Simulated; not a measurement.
# The band structure of RbNO₃

RbNO₃ in the trigonal space group R32; a = 6.160 Å and c = 9.259 Å. The bands below were taken from a PBEsol calculation by the program (a plane-wave cutoff of 420 eV and 6 × 6 × 6 k-points). Dots are the computed points. Zero is the top of the valence band.

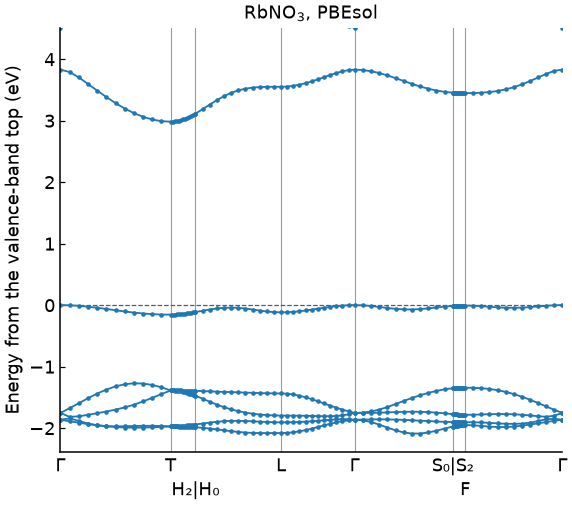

Along this path the valence-band top lies at Γ and the conduction-band bottom at T. That makes an indirect gap of 2.98 eV. Vertical transitions start at 3.14 eV, at T. Another maximum, at F, lies only 7 meV lower. The uppermost valence band stands alone and spans 0.2 eV. A gap of 1.1 eV parts them from the next set. PBEsol as a rule gives too small a gap, so the measured one is probably larger. The structure is taken as given: this run doesn't tell whether it is the form that the compound takes at room conditions.

| point | highest filled (eV) | lowest empty (eV) | difference (eV) |
| --- | --- | --- | --- |
| Γ | 0.00 | 3.83 | 3.83 |
| T | −0.16 | 2.98 | 3.14 |
| H₂ | −0.11 | 3.11 | 3.23 |
| H₀ | −0.11 | 3.11 | 3.23 |
| L | −0.12 | 3.55 | 3.67 |
| S₀ | −0.01 | 3.45 | 3.47 |
| S₂ | −0.01 | 3.45 | 3.47 |
| F | −0.01 | 3.45 | 3.45 |

Cost of the run (SCF, bands and DOS, PBEsol, RbNO3, 5 atoms, k-mesh 6×6×6, cutoff 420 eV, dense mesh 10×10×10): 22 s of wall time on 2 threads of Arm Neoverse V2, shared host.
